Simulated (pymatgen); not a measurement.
# What a change of the lattice constants does to the lines of Na₄CoO₃

Na₄CoO₃, monoclinic, space group Cc (No. 9); a = 10.993 Å, b = 5.749 Å, c = 8.130 Å and β = 114.0°. Kinematic patterns for Cu Kα radiation (1.5418 Å), computed for this cell and for copies with all axes scaled by −2.0 % and +2.0 %.

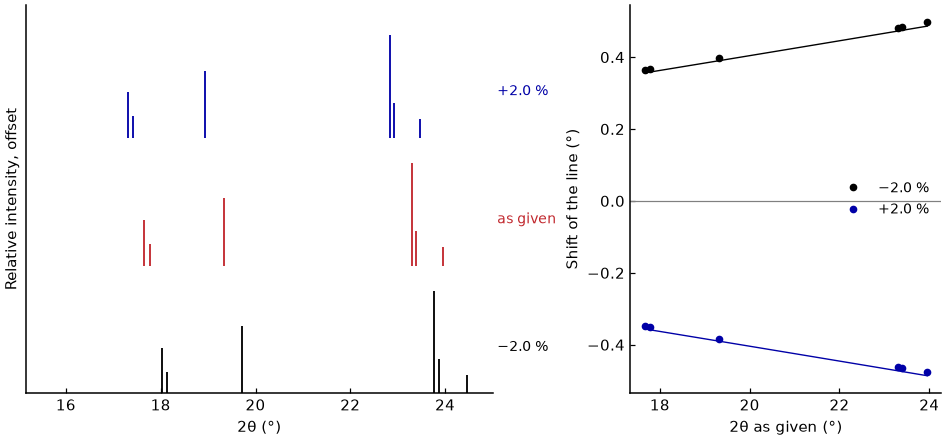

When every axis shrinks by 2.0 %, (200) at 17.66° moves by 0.36° and (002) at 23.95° by 0.50°. Differentiating Bragg's law gives Δ(2θ) = −2 tan θ · Δd/d (the curves on the right), so the same strain shifts lines at high angles most. That's why lattice constants are best taken from them.

Wall times of the underlying runs (pymatgen, X-ray powder pattern, Na4CoO3): 3 runs, 1.5 to 1.6 s each, on 1 thread of Arm Neoverse V1, shared host.
